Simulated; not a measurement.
# Single-point calculation, with input and output: C3H11GeNO3

- system: C3H11GeNO3
- method: UKS r2SCANh/aug-cc-pVDZ

Some settings of this run were made unusual or wrong on purpose. The geometry comes from this level: PBE0-D4/def2-TZVP.

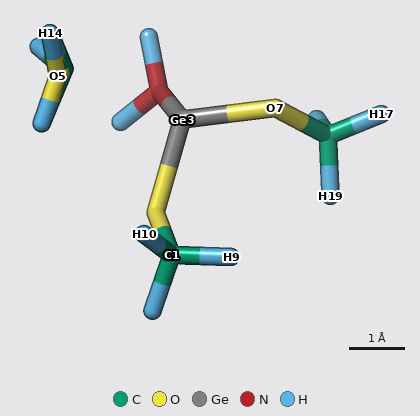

*The input geometry (stick view, seen at a tilt; atoms are numbered from 1 in the order of the input). Sticks mark near contacts.*

Bond lengths as drawn: C–H 1.09 to 1.10 Å, C–O 0.30 to 1.41 Å, Ge–N 1.81 Å, Ge–O 1.75 to 1.77 Å, H–N 1.01 Å and H–O 0.91 to 1.00 Å.

Input file:
```yaml
crystal:
  periodic: [false, false, false]
  atoms:
    - {symbol: C, position_ang: [-0.550296, -1.390623, 1.762362]}
    - {symbol: O, position_ang: [-1.054601, -0.732682, 0.619177]}
    - {symbol: Ge, position_ang: [0.044456, 0.235646, -0.366321]}
    - {symbol: N, position_ang: [-0.981503, 0.726024, -1.773442]}
    - {symbol: O, position_ang: [-0.069347, 2.470334, 1.502477]}
    - {symbol: C, position_ang: [-0.069347, 2.470334, 1.202477]}
    - {symbol: O, position_ang: [1.467459, -0.666378, -0.854783]}
    - {symbol: C, position_ang: [1.310250, -1.762896, -1.731496]}
    - {symbol: H, position_ang: [0.253862, -2.090969, 1.510214]}
    - {symbol: H, position_ang: [-0.165085, -0.682848, 2.505419]}
    - {symbol: H, position_ang: [-1.370648, -1.952923, 2.213223]}
    - {symbol: H, position_ang: [-1.974144, 0.708668, -1.592971]}
    - {symbol: H, position_ang: [-0.719812, 1.577380, -2.246396]}
    - {symbol: H, position_ang: [0.562735, 3.219420, 1.684039]}
    - {symbol: H, position_ang: [-0.699737, 2.005164, 1.969906]}
    - {symbol: H, position_ang: [-0.725249, 2.984431, 0.488216]}
    - {symbol: H, position_ang: [2.304816, -2.062701, -2.068054]}
    - {symbol: H, position_ang: [0.706172, -1.505691, -2.608315]}
    - {symbol: H, position_ang: [0.842922, -2.618296, -1.229420]}
basis:
  gaussian: {orbitals: aug-cc-pVDZ}
magnetization: {spin_polarized: true, initial_magnetization: 0}
hamiltonian: {xc: {name: r2SCANh}}
scf: {lower_state_search: full}
```

Hardware: 4 CPU threads, shared host.

Launched with:
```bash
dft run in.yaml --threads 4 --pin off --events-out ev --progress --plain --max-ram 66560MiB --backend cuda --devices 0, --max-vram 37GiB
```

Log:
```
Functional definition: r2SCANh
  name "r2SCANh"
  cite "Bursch, Neugebauer, Ehlert & Grimme, J. Chem. Phys. 156, 134105 (2022) doi:10.1063/5.0086040"
  cite "Furness, Kaplan, Ning, Perdew & Sun, J. Phys. Chem. Lett. 11, 8208 (2020) doi:10.1021/acs.jpclett.0c02405"
  cite "Furness, Kaplan, Ning, Perdew & Sun, J. Phys. Chem. Lett. 11, 9248 (2020) doi:10.1021/acs.jpclett.0c03077"
  parent r2scan
  parameter a = 0.1
  parameter k0 = 0.174
  parameter k1 = 0.065
  parameter a1 = 4.9479
  exchange = (1 - a)*r2scan_x(k0 = k0, k1 = k1, a1 = a1) + a*exact_x
  correlation = r2scan_c
2609 factors; their error is unknown
mean field evaluation 1: about -66823.1214 eV, gradient 8.0e1 eV
mean field evaluation 2: about -66774.5852 eV, gradient 1.2e2 eV
mean field evaluation 4: about -66845.6031 eV, gradient 1.6e1 eV
mean field evaluation 8: about -66847.4029 eV, gradient 3.9e-1 eV
mean field evaluation 16: about -66847.4535 eV, gradient 1.1e-3 eV
mean field evaluation 32: about -66847.2527 eV, gradient 1.5e0 eV
mean field evaluation 64: about -66831.4031 eV, gradient 2.4e1 eV
a density is far from that of the atoms, so the factors are made again for it
2977 factors; integrals over basis functions are off by at most 9.1e-4 eV
mean field -66847.45397384 eV, -2456.5986227070 hartree, gradient 1.0e-5 eV, S^2 0.000000; 0 other end points of the search recorded, 0 dependent functions left out
reference -66847.45405120 eV, -2456.5986255498 hartree; 46, 46 occupied and 250, 250 virtual orbitals, 2977 factors
Total energy: -66847.45405120 eV, -2456.5986255498 hartree
```

What the run reported:

```json
{"quantity": "outcome", "value": "converged"}
{"quantity": "total energy", "value": "−66847.4541 eV"}
{"quantity": "SCF solution under orbital rotations", "value": "stable"}
{"quantity": "wall time", "value": "17 s (CPU time 17 s)"}
{"quantity": "peak memory", "value": "1.2 GiB"}
```

Diagnosis:

This input holds a deliberate fault: two atoms are placed far too close. The run converged all the same; its numbers are those of the faulty input and shouldn't be used.

Hardware used: one NVIDIA H100 GPU, with 4 threads of AMD EPYC 7R13. The machine and GPU were shared, and the program was a development build.
